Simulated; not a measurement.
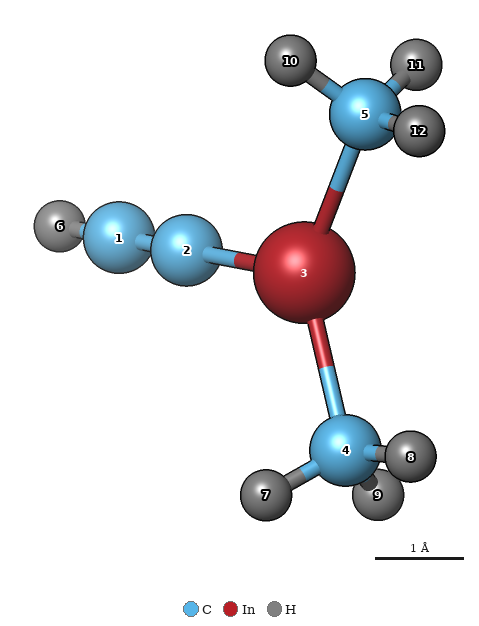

Fig. 1: The starting structure (ball-and-stick view, seen at a tilt; atoms are numbered from 1 in the order of the input). Sticks mark near contacts.

# Run report: C4H7In, molecular dynamics (part 1 of 2)

- system: C4H7In, SMILES C#[C][In]([CH3])[CH3]
- method: RKS PBE-d3bjatm/def2-SVP

The geometry comes from this level: PBE0-D4/def2-TZVP. Figures and captions count atoms from 1; the log counts them from 0 in places.

### The program's output
```
Functional definition: PBE
  name "PBE"
  cite "Perdew, Burke & Ernzerhof, Phys. Rev. Lett. 77, 3865 (1996) doi:10.1103/PhysRevLett.77.3865"
  parent pbe
  parameter kappa = 0.804
  parameter beta = 0.06672455060314922
  exchange = pbe_x(kappa = kappa, mu = beta*pi^2/3)
  correlation = pbe_c(beta = beta)
1354 factors; their error is unknown
mean field evaluation 1: about -9403.4014 eV, gradient 8.9e1 eV
mean field evaluation 2: about -9363.6517 eV, gradient 1.4e2 eV
mean field evaluation 4: about -9423.0797 eV, gradient 2.3e1 eV
mean field evaluation 8: about -9424.4336 eV, gradient 7.7e-2 eV
mean field evaluation 16: about -9424.4035 eV, gradient 3.0e-5 eV
mean field -9424.40348622 eV, -346.3404400286 hartree, gradient 3.0e-5 eV, S^2 0.000000; 0 other end points of the search recorded, 0 dependent functions left out
the calculation of the forces begins
reference -9424.40353449 eV, -346.3404418022 hartree; 26, 26 occupied and 91, 91 virtual orbitals, 1354 factors
md step     0: t =     0.00 fs  T =   700.0 K  F+E_penalty+E_count = -9424.62010129 eV  E_kin = 0.904820 eV  conserved = -9423.71528130 eV  (27 SCF iters)
these checks for a lower state are left out or cut short: starts, cluster_reference, orbital_swaps, neighbouring_geometries, increment
1354 factors; their error is unknown
mean field -9423.98516046 eV, -346.3250668404 hartree, gradient 1.8e-5 eV, S^2 0.000000; 0 other end points of the search recorded, 0 dependent functions left out
the calculation of the forces begins
reference -9423.98520832 eV, -346.3250685992 hartree; 26, 26 occupied and 91, 91 virtual orbitals, 1354 factors
md step     1: t =     2.00 fs  T =   480.0 K  F+E_penalty+E_count = -9424.20104248 eV  E_kin = 0.620436 eV  conserved = -9423.58062570 eV  (30 SCF iters, 3 dispersion substeps)
[... from here on the SCF iterations and repeated set-up lines of each step are left out, up to the last step ...]
md step     2: t =     4.00 fs  T =   372.3 K  F+E_penalty+E_count = -9424.07868987 eV  E_kin = 0.481196 eV  conserved = -9423.59765519 eV  (30 SCF iters, 3 dispersion substeps)
md step     3: t =     6.00 fs  T =   455.1 K  F+E_penalty+E_count = -9424.23756739 eV  E_kin = 0.588250 eV  conserved = -9423.64981147 eV  (30 SCF iters, 3 dispersion substeps)
md step     4: t =     8.00 fs  T =   288.0 K  F+E_penalty+E_count = -9423.93185937 eV  E_kin = 0.372321 eV  conserved = -9423.56046960 eV  (30 SCF iters, 3 dispersion substeps)
md step     5: t =    10.00 fs  T =   454.3 K  F+E_penalty+E_count = -9424.29525164 eV  E_kin = 0.587234 eV  conserved = -9423.70960948 eV  (29 SCF iters, 3 dispersion substeps)
md step     6: t =    12.00 fs  T =   454.1 K  F+E_penalty+E_count = -9424.21206005 eV  E_kin = 0.587011 eV  conserved = -9423.62761800 eV  (30 SCF iters, 3 dispersion substeps)
md step     7: t =    14.00 fs  T =   389.9 K  F+E_penalty+E_count = -9424.14614817 eV  E_kin = 0.503975 eV  conserved = -9423.64580630 eV  (30 SCF iters, 3 dispersion substeps)
md step     8: t =    16.00 fs  T =   387.6 K  F+E_penalty+E_count = -9424.14268213 eV  E_kin = 0.501007 eV  conserved = -9423.64646932 eV  (30 SCF iters, 3 dispersion substeps)
md step     9: t =    18.00 fs  T =   289.5 K  F+E_penalty+E_count = -9424.01463656 eV  E_kin = 0.374217 eV  conserved = -9423.64638293 eV  (30 SCF iters, 3 dispersion substeps)
md step    10: t =    20.00 fs  T =   376.0 K  F+E_penalty+E_count = -9424.14512949 eV  E_kin = 0.486070 eV  conserved = -9423.66638041 eV  (29 SCF iters, 3 dispersion substeps)
md step    11: t =    22.00 fs  T =   471.1 K  F+E_penalty+E_count = -9424.24702032 eV  E_kin = 0.608994 eV  conserved = -9423.64728048 eV  (30 SCF iters, 3 dispersion substeps)
md step    12: t =    24.00 fs  T =   418.8 K  F+E_penalty+E_count = -9424.18421427 eV  E_kin = 0.541356 eV  conserved = -9423.65430772 eV  (29 SCF iters, 3 dispersion substeps)
md step    13: t =    26.00 fs  T =   423.7 K  F+E_penalty+E_count = -9424.17781811 eV  E_kin = 0.547673 eV  conserved = -9423.64385528 eV  (30 SCF iters, 3 dispersion substeps)
md step    14: t =    28.00 fs  T =   383.2 K  F+E_penalty+E_count = -9424.14207106 eV  E_kin = 0.495269 eV  conserved = -9423.66285385 eV  (30 SCF iters, 3 dispersion substeps)
md step    15: t =    30.00 fs  T =   404.1 K  F+E_penalty+E_count = -9424.15594052 eV  E_kin = 0.522401 eV  conserved = -9423.65207033 eV  (31 SCF iters, 3 dispersion substeps)
md step    16: t =    32.00 fs  T =   400.0 K  F+E_penalty+E_count = -9424.13931260 eV  E_kin = 0.517097 eV  conserved = -9423.64346999 eV  (30 SCF iters, 3 dispersion substeps)
md step    17: t =    34.00 fs  T =   360.9 K  F+E_penalty+E_count = -9424.09351679 eV  E_kin = 0.466483 eV  conserved = -9423.65104801 eV  (30 SCF iters, 3 dispersion substeps)
md step    18: t =    36.00 fs  T =   426.7 K  F+E_penalty+E_count = -9424.17709662 eV  E_kin = 0.551569 eV  conserved = -9423.65261035 eV  (30 SCF iters, 3 dispersion substeps)
md step    19: t =    38.00 fs  T =   384.4 K  F+E_penalty+E_count = -9424.12824689 eV  E_kin = 0.496875 eV  conserved = -9423.66180070 eV  (30 SCF iters, 3 dispersion substeps)
md step    20: t =    40.00 fs  T =   349.4 K  F+E_penalty+E_count = -9424.03448475 eV  E_kin = 0.451580 eV  conserved = -9423.61654964 eV  (29 SCF iters, 3 dispersion substeps)
md step    21: t =    42.00 fs  T =   381.5 K  F+E_penalty+E_count = -9424.13091679 eV  E_kin = 0.493123 eV  conserved = -9423.67485001 eV  (31 SCF iters, 3 dispersion substeps)
md step    22: t =    44.00 fs  T =   359.2 K  F+E_penalty+E_count = -9424.03511683 eV  E_kin = 0.464298 eV  conserved = -9423.61153010 eV  (31 SCF iters, 3 dispersion substeps)
md step    23: t =    46.00 fs  T =   507.8 K  F+E_penalty+E_count = -9424.27007152 eV  E_kin = 0.656394 eV  conserved = -9423.65890615 eV  (30 SCF iters, 3 dispersion substeps)
md step    24: t =    48.00 fs  T =   455.1 K  F+E_penalty+E_count = -9424.18097937 eV  E_kin = 0.588316 eV  conserved = -9423.64308611 eV  (30 SCF iters, 3 dispersion substeps)
md step    25: t =    50.00 fs  T =   418.8 K  F+E_penalty+E_count = -9424.08392911 eV  E_kin = 0.541312 eV  conserved = -9423.59793951 eV  (30 SCF iters, 3 dispersion substeps)
md step    26: t =    52.00 fs  T =   425.3 K  F+E_penalty+E_count = -9424.18196505 eV  E_kin = 0.549803 eV  conserved = -9423.69241997 eV  (30 SCF iters, 3 dispersion substeps)
md step    27: t =    54.00 fs  T =   265.7 K  F+E_penalty+E_count = -9423.83086344 eV  E_kin = 0.343404 eV  conserved = -9423.55192207 eV  (29 SCF iters, 3 dispersion substeps)
md step    28: t =    56.00 fs  T =   414.9 K  F+E_penalty+E_count = -9424.12036148 eV  E_kin = 0.536245 eV  conserved = -9423.65296072 eV  (30 SCF iters, 3 dispersion substeps)
md step    29: t =    58.00 fs  T =   322.5 K  F+E_penalty+E_count = -9423.93315685 eV  E_kin = 0.416857 eV  conserved = -9423.59007520 eV  (30 SCF iters, 3 dispersion substeps)
these checks for a lower state are left out or cut short: starts, cluster_reference, orbital_swaps, neighbouring_geometries, increment
1354 factors; their error is unknown
mean field -9423.86901573 eV, -346.3207986003 hartree, gradient 1.5e-5 eV, S^2 0.000000; 0 other end points of the search recorded, 0 dependent functions left out
the calculation of the forces begins
reference -9423.86906415 eV, -346.3208003798 hartree; 26, 26 occupied and 91, 91 virtual orbitals, 1354 factors
1354 factors; their error is unknown
mean field evaluation 256: about -9423.9002 eV, gradient 1.1e0 eV
mean field -9423.86901573 eV, -346.3207986003 hartree, gradient 1.5e-5 eV, S^2 0.000000; 1 other end points of the search recorded, 0 dependent functions left out
the calculation of the forces begins
reference -9423.86906415 eV, -346.3208003798 hartree; 26, 26 occupied and 91, 91 virtual orbitals, 1354 factors
md step    30: t =    60.00 fs  T =   438.7 K  F+E_penalty+E_count = -9424.08575485 eV  E_kin = 0.567048 eV  conserved = -9423.59780658 eV  (29 SCF iters, 3 dispersion substeps)
```

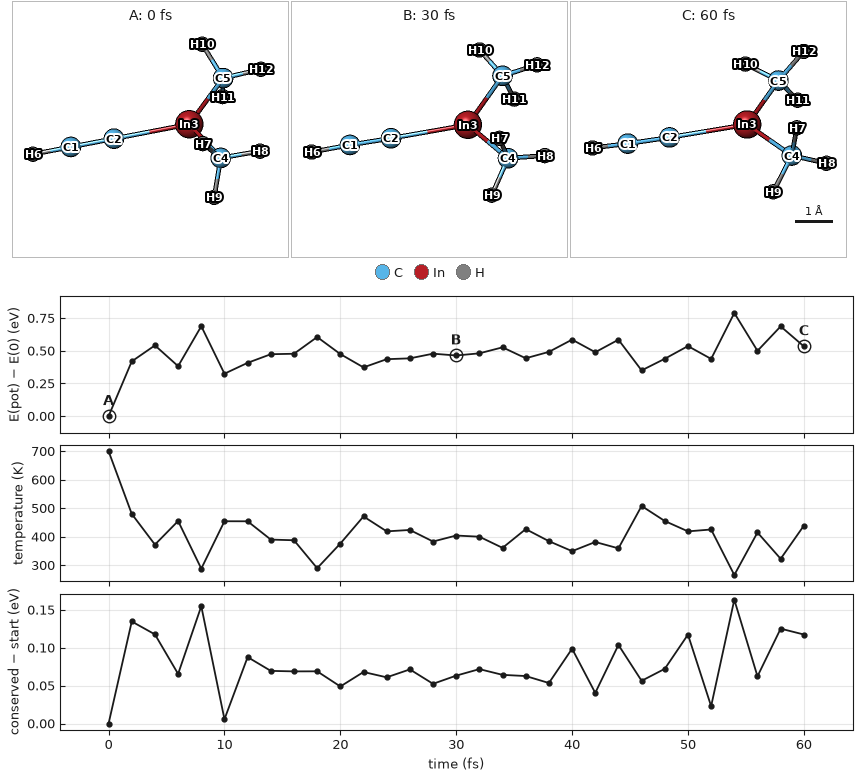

Fig. 2: Frames of the molecular dynamics (ball-and-stick, seen at a tilt) above the curves, on which the letters mark them. The trajectory kept here has 31 frames over 60 fs. The temperature starts at 700 K, ranges from 266 to 700 K and averages 395 K over the second half. The potential energy ends 0.534 eV above its first value. The conserved quantity stays within 0.16 eV. After an unweighted best fit of the last frame on the first, the root-mean-square displacement is 0.54 Å, and H7 has moved furthest (0.93 Å).

```
Total energy: -9424.08580327 eV, -346.3287653953 hartree
Atom 0 at     1.546743     2.664858     1.123252 Å, force    -1.155989    -2.155881    -0.520898 eV/Å
Atom 1 at     0.941219     1.568782     0.927194 Å, force     1.102353     2.054455     0.202421 eV/Å
Atom 2 at    -0.064843    -0.115089    -0.005339 Å, force    -0.248768     0.495277     0.893976 eV/Å
Atom 3 at    -1.661076    -1.261026     0.832843 Å, force     1.120212    -0.102105     5.037433 eV/Å
Atom 4 at     0.589090    -0.476611    -1.961791 Å, force     0.575985    -0.983237    -0.533126 eV/Å
Atom 5 at     2.084831     3.609225     1.236746 Å, force    -0.180118    -0.292732     0.109489 eV/Å
Atom 6 at    -1.259771    -2.274814     1.333577 Å, force    -0.680555     1.884126    -0.943864 eV/Å
Atom 7 at    -2.333605    -1.517990     0.082674 Å, force    -1.785461    -0.633226    -1.856016 eV/Å
Atom 8 at    -2.214922    -0.657936     1.719921 Å, force     1.000865    -1.260268    -1.816599 eV/Å
Atom 9 at     1.533087     0.065504    -1.943449 Å, force     0.704157     0.146052    -0.493553 eV/Å
Atom 10 at    -0.041092    -0.064351    -2.752951 Å, force    -0.383276     0.241377    -0.259982 eV/Å
Atom 11 at     0.764157    -1.568320    -2.182001 Å, force    -0.069407     0.606162     0.180717 eV/Å
Dipole moment:    -0.084166    -0.173868    -0.173663 e Å
```

### Trajectory as extended XYZ (Å, eV, eV/Å), 31 frames, from step=0 to step=30
```
12
Properties=species:S:1:pos:R:3:forces:R:3 step=0 time_fs=0.0 energy=-9424.62010 temperature=700.0
C     1.3913    2.5193    1.3813    0.7100   1.2825   0.7025
C     0.8643    1.5630    0.8568   -0.8508  -1.5409  -0.8441
In   -0.0583   -0.1079   -0.0586   -0.0022   0.0016  -0.0011
C    -1.5451   -1.0990    1.1279    0.1243   0.0688  -0.1313
C     0.6270   -0.5639   -2.0392   -0.0756   0.0097   0.1777
H     1.8565    3.3609    1.8424    0.2775   0.5057   0.2775
H    -1.0763   -1.5041    2.0272    0.2522  -0.1986   0.4579
H    -2.0301   -1.9093    0.5845   -0.2464  -0.4210  -0.2905
H    -2.2991   -0.3757    1.4438   -0.3780   0.3830   0.1588
H     1.7139   -0.6625   -2.0341    0.5607  -0.0440   0.0149
H     0.3714    0.2611   -2.7075   -0.1344   0.4327  -0.3284
H     0.1844   -1.4819   -2.4245   -0.2371  -0.4795  -0.1938
12
Properties=species:S:1:pos:R:3:forces:R:3 step=1 time_fs=2.0 energy=-9424.20104 temperature=480.0
C     1.3892    2.5121    1.3651    2.1973   3.9560   2.0257
C     0.8656    1.5615    0.8650   -1.6611  -3.0478  -1.6119
In   -0.0576   -0.1060   -0.0544   -0.0343  -0.0055  -0.2100
C    -1.5449   -1.0971    1.1183   -0.8856  -2.7988  -2.5071
C     0.6228   -0.5727   -2.0556    0.8440   1.1120  -0.5956
H     1.8818    3.3959    1.8105   -0.3841  -0.6730  -0.3070
H    -1.1643   -1.5113    2.0231    1.0208  -0.8792   1.1706
H    -2.0971   -2.0143    0.5156    1.1337   2.1851   1.3459
H    -2.2552   -0.4160    1.5092   -1.5175   1.3190   0.1552
H     1.7689   -0.5749   -1.9796   -1.1361  -0.3672  -0.2435
H     0.3847    0.2900   -2.7767    0.0972  -0.8464   0.7608
H     0.1769   -1.5098   -2.4472    0.3258   0.0458   0.0169
12
Properties=species:S:1:pos:R:3:forces:R:3 step=2 time_fs=4.0 energy=-9424.07869 temperature=372.3
C     1.3942    2.5175    1.3553    1.4911   2.6566   1.2447
C     0.8616    1.5503    0.8679   -0.9822  -1.8404  -0.9334
In   -0.0569   -0.1042   -0.0502   -0.1300  -0.1539  -0.4730
C    -1.5475   -1.1042    1.1005   -1.7778  -2.5167  -0.2185
C     0.6214   -0.5778   -2.0739    0.9830   1.3104  -0.5306
H     1.8924    3.4052    1.7668   -0.2765  -0.4657  -0.1566
H    -1.2133   -1.5521    2.0639    0.6771  -0.3185  -0.2978
H    -2.1207   -2.0356    0.4982    1.2107   2.4640   1.4310
H    -2.2694   -0.4058    1.5806   -0.3617   0.1872  -0.7777
H     1.7804   -0.5014   -1.9345   -1.5431  -0.7306  -0.4748
H     0.4016    0.2864   -2.8167    0.0215  -1.0455   0.9738
H     0.1819   -1.5360   -2.4692    0.6878   0.4532   0.2128
12
Properties=species:S:1:pos:R:3:forces:R:3 step=3 time_fs=6.0 energy=-9424.23757 temperature=455.1
C     1.4040    2.5316    1.3496   -0.5689  -1.0723  -0.5842
C     0.8545    1.5331    0.8679    0.5120   0.8484   0.4242
In   -0.0562   -0.1023   -0.0462   -0.3254  -0.4325  -0.7329
C    -1.5559   -1.1194    1.0821   -1.4970  -0.7631   2.6195
C     0.6232   -0.5788   -2.0938    0.3607   0.7334   0.4001
H     1.8923    3.3966    1.7172    0.4206   0.7822   0.4196
H    -1.2363   -1.6052    2.0932    0.3617   0.3376  -1.4387
H    -2.0979   -1.9625    0.5356    0.2644   0.9890   0.3607
H    -2.2975   -0.3884    1.6223    0.6535  -0.7326  -1.4523
H     1.7328   -0.4558   -1.9075   -0.5064  -0.8651  -0.4514
H     0.4194    0.2428   -2.8194   -0.3226  -0.1204   0.2176
H     0.2133   -1.5448   -2.4832    0.6475   0.2952   0.2178
12
Properties=species:S:1:pos:R:3:forces:R:3 step=4 time_fs=8.0 energy=-9423.93186 temperature=288.0
C     1.4120    2.5421    1.3419   -1.3827  -2.5591  -1.2674
C     0.8489    1.5187    0.8692    1.5064   2.6299   1.2536
In   -0.0557   -0.1007   -0.0424   -0.5737  -0.7519  -0.9226
C    -1.5691   -1.1371    1.0721    1.4451   3.4575   5.3548
C     0.6261   -0.5775   -2.1125   -0.9068  -0.1823   1.6117
H     1.9084    3.4179    1.6836    0.3540   0.6666   0.3653
H    -1.2455   -1.6454    2.0675    0.3480   0.4490  -1.3319
H    -2.0649   -1.8515    0.5868   -2.6268  -3.3194  -2.6859
H    -2.3005   -0.3991    1.6083    0.7177  -0.6780  -1.3078
H     1.6657   -0.4434   -1.8979    1.5582  -0.6316  -0.1112
H     0.4249    0.1946   -2.8137   -0.7323   1.2575  -0.9945
H     0.2695   -1.5423   -2.4887    0.2930  -0.3383   0.0358
12
Properties=species:S:1:pos:R:3:forces:R:3 step=5 time_fs=10.0 energy=-9424.29525 temperature=454.3
C     1.4156    2.5445    1.3302   -0.6425  -1.2557  -0.7454
C     0.8483    1.5127    0.8746    1.6276   2.8325   1.2851
In   -0.0553   -0.0992   -0.0389   -0.6990  -0.9558  -1.0631
C    -1.5776   -1.1437    1.0792    0.5160   0.5888   1.3351
C     0.6261   -0.5767   -2.1260   -0.9667   0.4906   1.4440
H     1.9381    3.4648    1.6640   -0.4619  -0.7724  -0.1699
H    -1.2414   -1.6683    1.9908    0.6422  -0.1855   0.0331
H    -2.1326   -1.8675    0.5352   -0.8338  -0.9708  -1.1032
H    -2.2760   -0.4358    1.5442   -0.3693   0.5470  -0.2337
H     1.6584   -0.4551   -1.8924    1.7290  -0.3446  -0.1145
H     0.4023    0.1946   -2.8462   -0.4944   0.7383  -0.5528
H     0.3369   -1.5527   -2.4930   -0.0474  -0.7124  -0.1147
12
Properties=species:S:1:pos:R:3:forces:R:3 step=6 time_fs=12.0 energy=-9424.21206 temperature=454.1
C     1.4170    2.5428    1.3161    0.1263   0.1313  -0.1644
C     0.8528    1.5158    0.8841    1.0737   1.8292   0.7784
In   -0.0552   -0.0981   -0.0358   -0.6741  -1.0021  -1.1357
C    -1.5845   -1.1483    1.0907   -0.6862  -2.2243  -3.1909
C     0.6230   -0.5743   -2.1349    0.4945   1.0254   0.6200
H     1.9500    3.4822    1.6378   -0.7218  -1.2320  -0.3065
H    -1.2126   -1.6985    1.9152    0.8667  -0.9299   1.3890
H    -2.2323   -1.9208    0.4413    1.3537   1.4652   1.0278
H    -2.2657   -0.4515    1.4712   -1.5293   1.7276   0.8459
H     1.7172   -0.4800   -1.8914   -0.2744  -0.1471  -0.5823
H     0.3607    0.2228   -2.8999    0.1198  -0.6152   0.6602
H     0.4025   -1.5904   -2.5016   -0.1489  -0.0281   0.0584
12
Properties=species:S:1:pos:R:3:forces:R:3 step=7 time_fs=14.0 energy=-9424.14615 temperature=389.9
C     1.4189    2.5416    1.3015    0.3512   0.5736   0.0953
C     0.8608    1.5248    0.8961    0.1480   0.1634   0.0414
In   -0.0553   -0.0973   -0.0331   -0.5582  -0.9217  -1.1233
C    -1.5936   -1.1602    1.0919   -1.7048  -1.7164  -2.3758
C     0.6215   -0.5686   -2.1418    1.3445   0.3182   0.2297
H     1.9344    3.4524    1.5999   -0.1253  -0.1803   0.0656
H    -1.1507   -1.7642    1.8928   -0.0414  -0.0144   0.4292
H    -2.2801   -1.9180    0.3867    1.8247   1.6913   1.5237
H    -2.3140   -0.4011    1.4304   -0.0307   0.1233   0.5224
H     1.7656   -0.5106   -1.9126   -1.3515   0.1602  -0.7294
H     0.3237    0.2274   -2.9283    0.4335  -1.0338   1.0275
H     0.4625   -1.6293   -2.5080   -0.2900   0.8364   0.2937
12
Properties=species:S:1:pos:R:3:forces:R:3 step=8 time_fs=16.0 energy=-9424.14268 temperature=387.6
C     1.4220    2.5421    1.2871    0.2362   0.4112   0.1384
C     0.8693    1.5343    0.9082   -0.7980  -1.5445  -0.6452
In   -0.0556   -0.0969   -0.0307   -0.4541  -0.8225  -1.0300
C    -1.6082   -1.1775    1.0855   -1.2789  -0.3227  -0.4472
C     0.6243   -0.5620   -2.1480    1.3981  -0.6447   0.6541
H     1.9139    3.4156    1.5645    0.8314   1.5167   0.6083
H    -1.0902   -1.8306    1.8868   -1.0195   1.0458  -0.6237
H    -2.2581   -1.8504    0.3904    1.1458   0.7004   0.8501
H    -2.3634   -0.3458    1.4097    1.2651  -1.2919   0.2840
H     1.7622   -0.5351   -1.9619   -1.0258   0.4859  -0.5058
H     0.3033    0.1925   -2.9174    0.2686  -0.4151   0.4208
H     0.5115   -1.6361   -2.5031   -0.5688   0.8815   0.2963
12
Properties=species:S:1:pos:R:3:forces:R:3 step=9 time_fs=18.0 energy=-9424.01464 temperature=289.5
C     1.4257    2.5441    1.2732    1.2239   2.2025   0.7537
C     0.8752    1.5389    0.9183   -1.4110  -2.6539  -1.0435
In   -0.0561   -0.0967   -0.0287   -0.3801  -0.7760  -0.9412
C    -1.6270   -1.1959    1.0777    1.5211   2.5046   2.3449
C     0.6316   -0.5573   -2.1521    0.5445  -1.2014   1.7199
H     1.9253    3.4369    1.5523    0.3922   0.7331   0.3340
H    -1.0688   -1.8570    1.8569   -1.2417   1.1862  -0.6775
H    -2.1922   -1.7558    0.4267   -1.4491  -2.0873  -2.0617
H    -2.3645   -0.3401    1.3998    1.3503  -1.4225   0.3880
H     1.7196   -0.5410   -2.0305    0.6325   0.7231  -0.0882
H     0.2931    0.1416   -2.8903   -0.3274   0.8012  -0.7885
H     0.5387   -1.6092   -2.4869   -0.8552  -0.0097   0.0600
12
Properties=species:S:1:pos:R:3:forces:R:3 step=10 time_fs=20.0 energy=-9424.14513 temperature=376.0
C     1.4335    2.5530    1.2616    1.6210   2.9242   0.9561
C     0.8766    1.5349    0.9251   -0.9987  -1.8923  -0.7519
In   -0.0567   -0.0967   -0.0270   -0.3044  -0.7906  -0.9257
C    -1.6408   -1.2063    1.0773    1.8572   2.2215   0.8094
C     0.6407   -0.5566   -2.1507   -0.5297  -0.3025   1.7388
H     1.9517    3.4863    1.5529   -0.4165  -0.7295  -0.1509
H    -1.0949   -1.8380    1.8010   -0.4815   0.1982   0.3603
H    -2.1817   -1.7411    0.3841   -1.4111  -1.9806  -2.0369
H    -2.3138   -0.3888    1.4047    0.2346  -0.2427   0.8046
H     1.7011   -0.5192   -2.1027    1.8230   0.7552   0.1141
H     0.2704    0.1213   -2.8934   -0.4594   0.8180  -0.7529
H     0.5332   -1.5826   -2.4683   -0.9346  -0.9789  -0.1649
```

The run behind this (12 atoms in its input) took 37 s on 4 threads of Arm Neoverse V2. Command: `dft run in.yaml --threads 4 --pin off --events-out ev --progress --plain --max-ram 10444MiB`. The host was shared with other jobs. The program was a development build.
